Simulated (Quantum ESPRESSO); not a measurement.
# Which band structure is which?

AgCl and AgBr in one structure type (Fm3̄m), both computed with PBE in Quantum ESPRESSO. They differ in one element alone, Cl and Br, which stand in one column of the periodic table. Each panel has its zero at its own valence-band top.

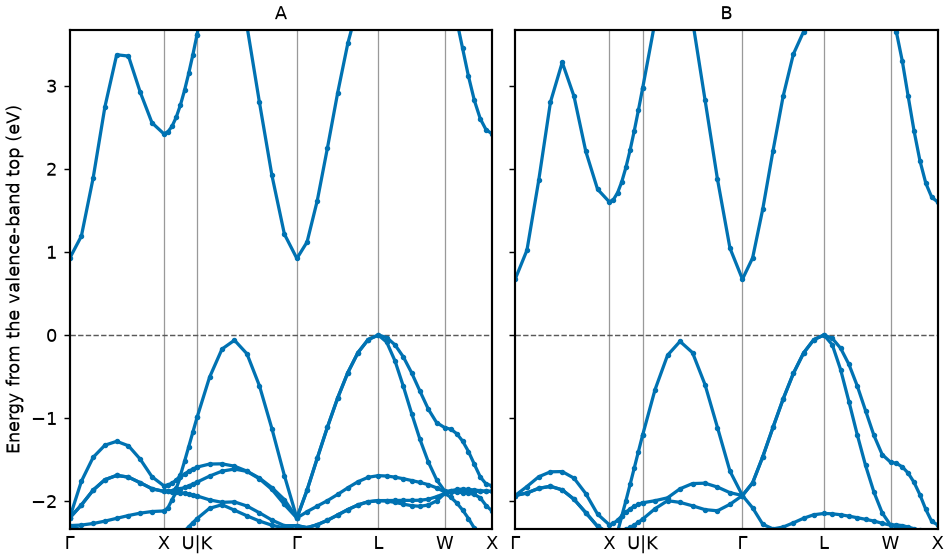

**Which panel shows which compound? The gap falls down the column in these runs.**

A is AgCl and B is AgBr.

| compound | a (Å) | gap on the path (eV) | kind | valence top | conduction bottom |
| --- | --- | --- | --- | --- | --- |
| AgCl | 5.60 | 0.92 | indirect | L | Γ |
| AgBr | 5.74 | 0.67 | indirect | L | Γ |

Both gaps are indirect on this path. Spin–orbit coupling is left out, which matters most for the heaviest of them.

Measured cost of this study's runs, whether or not they are used above (Quantum ESPRESSO's pw.x, PBE, 2 atoms, cutoff 74 Ry), on shared hosts:

| run | formula | k-mesh | hardware | wall time |
| --- | --- | --- | --- | --- |
| SCF | AgCl | 6×6×6 | 8 MPI ranks of Arm Neoverse V1 | 4.5 s |
| bands at fixed density | AgCl | – | 8 MPI ranks of Arm Neoverse V1 | 3.7 s |
| SCF | AgBr | 6×6×6 | 4 MPI ranks of Arm Neoverse V1 | 5.3 s |
| bands at fixed density | AgBr | – | 4 MPI ranks of Arm Neoverse V1 | 4.8 s |

Each time is that of one step. Some steps read the files of earlier runs, which need not all be listed here.

[This study's Quantum ESPRESSO runs used version 7.5.]
